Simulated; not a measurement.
**Single-point calculation, with input and output: K$_{8}$Ca$_{7}$Cl$_{24}$ (part 1 of 2)**

The run: single-point calculation of K$_{8}$Ca$_{7}$Cl$_{24}$ (defect cell, 39 atoms in the cell). Method and program: DFT PBE, scalar-relativistic, plane waves, PAW, spin-polarised.

The structure derives from a Materials Project entry. Figures and captions count atoms from 1; the log counts them from 0 in places.

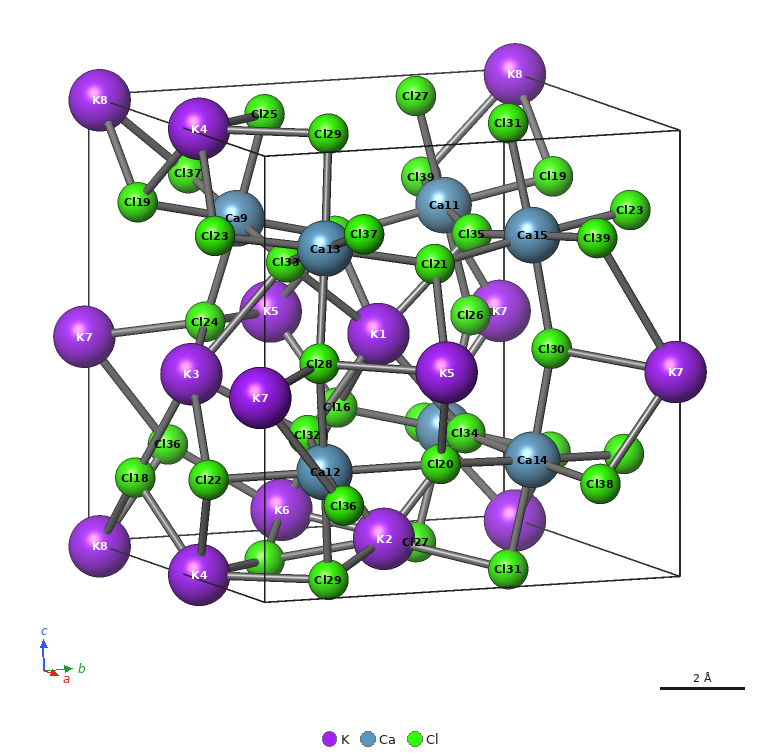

Fig. 1: The structure (ball-and-stick view of the cell of the calculation, seen slightly off an axis; atoms are numbered from 1 in the order of the input).

**The input**
```yaml
crystal:
  lattice:
    - [7.64573, -7.648628, 0.0]
    - [7.64573, 7.648628, 0.0]
    - [-0.001056, 0.0, 10.813034]
  atoms:
    - { symbol: K, position: [0.4526098054, 0.5058842688, 0.4969482166] }
    - { symbol: K, position: [0.4975438356, 0.5003017865, 1.0442543588] }
    - { symbol: K, position: [0.4436267442, 1.0593635429, 0.4316866307] }
    - { symbol: K, position: [0.500408967, 1.0539884295, 0.9899007498] }
    - { symbol: K, position: [1.0027302001, 0.4370909789, 0.4899504262] }
    - { symbol: K, position: [1.0563401433, 0.440422367, 1.0524169345] }
    - { symbol: K, position: [0.9954187433, 0.9914960241, 0.458027624] }
    - { symbol: K, position: [1.0565351518, 1.0023809546, 0.9960149829] }
    - { symbol: Ca, position: [0.249729859, 0.2500692397, 0.7434888671] }
    - { symbol: Ca, position: [0.2484264329, 0.7498132464, 0.242791333] }
    - { symbol: Ca, position: [0.2468453013, 0.7498011766, 0.7437797866] }
    - { symbol: Ca, position: [0.7498810936, 0.2500505832, 0.2433620407] }
    - { symbol: Ca, position: [0.7499159641, 0.2514670851, 0.7441404848] }
    - { symbol: Ca, position: [0.7492930613, 0.7503524572, 0.2414772678] }
    - { symbol: Ca, position: [0.7501513887, 0.7501453772, 0.7453721358] }
    - { symbol: Cl, position: [0.2062876452, 0.5115056945, 0.298293042], spin: 0.12 }
    - { symbol: Cl, position: [0.2179987383, 0.5010733705, 0.6850674942], spin: 0.03 }
    - { symbol: Cl, position: [0.2984171592, 0.9856278767, 0.184279842], spin: 0.11 }
    - { symbol: Cl, position: [0.2812896218, 0.9988257578, 0.7983691144], spin: 0.04 }
    - { symbol: Cl, position: [0.8203086616, 0.4998577297, 0.2564822668], spin: 0.06 }
    - { symbol: Cl, position: [0.7860020206, 0.5001896463, 0.6999019543], spin: 0.08 }
    - { symbol: Cl, position: [0.6795104988, 1.0008801625, 0.2305128009], spin: 0.05 }
    - { symbol: Cl, position: [0.7141530425, 1.0017178923, 0.7821436088], spin: 0.08 }
    - { symbol: Cl, position: [0.1933297015, 0.1985235201, 0.5068636837], spin: 0.11 }
    - { symbol: Cl, position: [0.3042558634, 0.2944268621, 0.9816140807], spin: 0.11 }
    - { symbol: Cl, position: [0.2436399248, 0.8160973357, 0.4929185812], spin: 0.05 }
    - { symbol: Cl, position: [0.2522139691, 0.681112567, 0.9929951331], spin: 0.05 }
    - { symbol: Cl, position: [0.803340766, 0.21542333, 0.4954975853], spin: 0.04 }
    - { symbol: Cl, position: [0.6959240584, 0.28241992, 0.9924601821], spin: 0.03 }
    - { symbol: Cl, position: [0.776312782, 0.7860006966, 0.4926236048], spin: 0.09 }
    - { symbol: Cl, position: [0.7124589411, 0.7083400069, 0.9937207337], spin: 0.07 }
    - { symbol: Cl, position: [0.5137658974, 0.310237123, 0.2901247672], spin: 0.11 }
    - { symbol: Cl, position: [0.4993384729, 0.2641660813, 0.6781991718], spin: 0.05 }
    - { symbol: Cl, position: [0.5003813767, 0.6950418728, 0.2705444705], spin: 0.04 }
    - { symbol: Cl, position: [0.497620536, 0.711938512, 0.7163340761], spin: 0.09 }
    - { symbol: Cl, position: [0.9890531466, 0.1953932651, 0.2040760704], spin: 0.12 }
    - { symbol: Cl, position: [0.9998632585, 0.2394456116, 0.8110117935], spin: 0.05 }
    - { symbol: Cl, position: [0.9970989286, 0.8097935774, 0.217934657], spin: 0.04 }
    - { symbol: Cl, position: [0.9993487713, 0.8010385818, 0.7700811517], spin: 0.06 }
magnetization:
  spin_polarized: true
basis:
  ecutwfc: 420
  fft_grid_basis: typed
kpoints:
  mp_grid: { grid: [1, 1, 1] }
hamiltonian:
  xc: pbe
scf:
  occupations: { method: gaussian, width: 0.05 }
  n_extra_bands: 15
output:
  forces: true
  stress: false
  eigenvalues: true
  bader: false
  write_density: false
  volumetric_format: npy
  populations: true
  band_densities:
    - { e_range: [-0.25, 0.25] }
    - { e_range: [-1.2, 0.0] }
    - { e_range: [0.0, 1.2] }
    - { e_range: [-2.29, -2.2] }
    - { e_range: [5.24, 5.32] }
    - { e_range: [5.79, 5.91] }
  dos:
    e_range: [-30, 8]
    de: 0.02
    method: { smearing: { sigma: 0.03, scheme: gaussian } }
    projected: { site_lists: { Ca: [Ca], Cl: [Cl], K: [K] } }
checkpoint:
  read: start.run
  write: ck
  compress: false
  write_wavefunctions: false
  write_every: 100000
```

Machine: 4 threads of Arm Neoverse N1, 24 GiB of memory available, shared host.

Run as:
```bash
dft run input.yaml --threads 4 --pin off --max-ram 10240MiB --backend cpu --events-out ev --progress --plain --runs-dir out
```

**What the program printed**
```
Warning: the band count 170 (scf.n_extra_bands) hosts the net moment |M| = 1.6800 μB (N_el = 310) but caps the reachable moment at 2·n_bands − N_el = 30.0000 μB, below the 195 bands that the automatic rule leaves for it — a moment growing past the seed, or the majority channel's smearing tail, pins there with fewer empty majority states than that count leaves; raise or omit scf.n_extra_bands unless the cap is intended
Warning: checkpoint.read: spin seed differs: saved c0a1e104a4de…, current 697e02e41fc2…; the loaded state replaces the seed-built initial guess (but the starting_ns of a DFT+U solve that opens without the state's occupation matrices), so the run may converge into the producing seed's basin, or, where the symmetry group that follows from this deck's starting moments and starting_ns does not hold the saved magnetisation, lose that magnetisation at its first build. Where atoms have moved since the state was saved, this difference can also decide whether moments are moved with them. A self-consistent run of this deck without the state starts from its starting moments and, under a DFT+U term, its starting_ns
scf.n_extra_bands = 15 over 155 filled bands (N_el = 310.0): the run solves 170 bands
Engine: dft, aarch64-unknown-linux-gnu
Pseudopotentials: kind: paw
Pseudopotential: K, paw, valence charge 9, recommended cutoff 420 eV (normal), K.paw
Pseudopotential: Ca, paw, valence charge 10, recommended cutoff 420 eV (normal), Ca.paw
Pseudopotential: Cl, paw, valence charge 7, recommended cutoff 420 eV (normal), Cl.paw
Functional definition: PBE
  parameter kappa = 0.804
  parameter beta = 0.06672455060314922
  exchange = pbe_x(kappa = kappa, mu = beta*pi^2/3)
  correlation = pbe_c(beta = beta)
Crystal: 39 atoms, lattice volume = 1264.678 Å³
Basis set: ecut = 420 eV, 24837 PW (Γ), exchange–correlation on 150×150×150 points (8 copies of the dense FFT grid, shifted against one another)
Bands: 170, of which v1, the nominal top of the filled ones, is band 155 counted from 1 (154 counted from 0)
Symmetry: 1 space group operations
Space group: P1 (ITA 1), of the structure as read, at distance tolerance 1.1e-4 Å
Magnetic group: BNS 1.1 (UNI 1), of the structure as read, at distance tolerance 1.1e-4 Å
k-points: 1
Non-local potential: K, projectors of the file, l = 0: 3, l = 1: 2, l = 2: 2
Non-local potential: Ca, projectors of the file, l = 0: 3, l = 1: 2, l = 2: 2
Non-local potential: Cl, projectors of the file, l = 0: 2, l = 1: 2, l = 2: 2
PAW form: soft (Blöchl's): semilocal exchange-correlation on the pseudo side does not see the compensation charge
PAW one-centre angular grid: K, 110 points (default); XC on 64 Gauss nodes
PAW one-centre angular grid: Ca, 110 points (default); XC on 64 Gauss nodes
PAW one-centre angular grid: Cl, 110 points (default); XC on 64 Gauss nodes
Initial density: read from a saved state, or passed on in memory by an earlier SCF of this step, an earlier step, the calling program or the single point that the run made first
Stability of the state it starts from, as read at its close in the collinear treatment: not read negative (Ritz values of 1 − χ₀K, real part plus size of imaginary part, from 0.76 to 0.93, by its mixing steps under no symmetry); its run was given moments
Starting moments: Σ|m| = 1.68 μB on 24 of 39 sites; this step starts from the density that it was given
Initial wavefunctions: pseudopotential atomic-orbital guess
Functional: x = pbe(κ = 0.804, μ = 0.2195149727645171), c = pbe(β = 0.06672455060314922)
iter 1 solved again at ethr=5.65e-7 eV; its pass at ethr=3.10e-3 eV (dr2=1.75e-3 eV) is discarded
SCF iter   1: F=—  HF=-51008.416351 eV  |F-HF|=—  |Δ(HF+E_count)|=         —  Δρ=3.88e-7 (↑3.34e-7 ↓3.88e-7)  dr2=4.77e-9  dr2_m=2.78e-10  M=1.994 μB ∫|m|=2.062 μB  β_m=0.30  ethr=5.65e-7  ⟨swp⟩=3.0  Hψ=2926  notcnv=0
eigensolver tolerance schedule: the retry pair's looser diagonalisation over-reported the residual by 367701.05 of it (diagonalisation noise at an unbounded share of the residual, at the tolerance the schedule requests for it); recorded, not acted on — ethr = c·dr2/N_el stays at c = 1.0e-1
preconditioner: auto → Kerker (q_TF=auto, 2.158 Å⁻¹)  [metal: Δε(μ)=0.011 eV  Ē_g=10.955 eV  σ=0.050 eV  W_gap=0.13  n_scr=202 (ndim 8)  ℏωp=16.1 eV  f_vac=0.128  D(μ)=49.42/eV (n_scr^D=388)]
spin=Collinear: Kerker preconditioning applied to the charge; magnetization (m = ρ↑ − ρ↓) channel mixes plain (no charge-response kernel on spin).
SCF iter   2: F=—  HF=-51008.414643 eV  |F-HF|=—  |Δ(HF+E_count)|=   1.71e-3  Δρ=1.79e-7 (↑1.10e-7 ↓1.79e-7)  dr2=6.72e-10  dr2_m=1.14e-10  M=1.994 μB ∫|m|=2.062 μB  β_m=0.28  ethr=1.54e-12  ⟨swp⟩=10.0  Hψ=1917  notcnv=0
SCF iter   3: F=-51008.414643 eV  HF=-51008.414643 eV  |F-HF|=2.18e-11  |Δ(HF+E_count)|=  1.46e-11  Δρ=1.44e-7 (↑8.47e-8 ↓1.44e-7)  dr2=4.03e-10  dr2_m=8.17e-11  M=1.994 μB ∫|m|=2.062 μB  ethr=1.00e-12  ⟨swp⟩=1.0  Hψ=688  notcnv=0
SCF 1 converged in 3 iterations: F = -51008.414643 eV  dr2 = 4.03e-10
  greatest PAW one-centre occupation: 0.995 electrons in one spin orbital (limit 2), on the Ca atom at site 8 (counted from 0), in its partial waves of l = 0
NSCF: frozen V_eff on 1 k-points
SCF converged after 3 iterations
Magnetization: 1.9937 μB (155.9969 up, 154.0031 down)
Absolute magnetization: 2.0633 μB (∫|ρ↑−ρ↓|, with the PAW one-centre terms)
Spin contamination: 0.0012 ħ² per cell (⟨S²⟩ above its minimum at these occupations)
Per-site moments (μB) at R_I (Å): [(0.00029602667097082975, 1.2989757288918482), (0.0002260638903718591, 1.2901220759845438), (-0.00022602940651591494, 1.3210488403629215), (0.000318162716576212, 1.2870969941705255), (0.00037794667023282875, 1.2905563741452466), (-0.00016253633300443665, 1.320013480627887), (0.00018973034112903855, 1.2958622090493566), (0.00040234942417549327, 1.3013027933647179), (-0.0003983470596551679, 1.1074027086806248), (-0.0007883964877922379, 1.1065237134117494), (-0.0010626224387395558, 1.1336914038495762), (-0.0005138785327516724, 1.1069487594320997), (-0.0010598487034251675, 1.1381631992065209), (-0.0011530230161277014, 1.1328146012600862), (-0.0016024450682544657, 1.135846689611206), (0.11930315775444914, 1.107572409361692), (0.034126030075421435, 1.1472529387581154), (0.11417425668010135, 1.1065237134117494), (0.040523998289924854, 1.1475483810320783), (0.05503063213198252, 1.1592104772652678), (0.07571732714975687, 1.1383758580888839), (0.05141742812605731, 1.1563509712565405), (0.07994523692334282, 1.1381631992065209), (0.11376624385201328, 1.1090610502728502), (0.1093859058585146, 1.1074027086806248), (0.05450367234200185, 1.1543644505017998), (0.04789759171126923, 1.1533260542460586), (0.03871673551225339, 1.1457180584260624), (0.033582102064409675, 1.141883911558454), (0.09076697389411284, 1.1378163888238406), (0.07293955732706932, 1.1328146012600862), (0.11412424473514642, 1.1069487594320997), (0.05207328364136343, 1.1526894631091702), (0.043879917631917245, 1.1447844948935135), (0.08821120741977706, 1.1380816868254429), (0.12476794357422069, 1.1085093451420365), (0.04838526575034673, 1.1554857457481547), (0.03654999214779726, 1.1415917632334316), (0.06353350268052659, 1.1336914038495762)]
Free energy (F): -51008.414643 eV
Harris-Foulkes:  -51008.414643 eV  (|F-HF|=2.18e-11)
Internal energy: -51008.352864 eV  (E = F + TS)
E sigma→0 (E₀):  -51008.383754 eV
Entropy (-TS):   -0.061779 eV (-1.584 meV/atom)
Fermi energy:    0.504929 eV
```

The run behind this (39 atoms in its input, 3 SCF iterations) took 38 s of wall time on 4 threads of Arm Neoverse N1. The machine was shared with other jobs. The program was a development build.
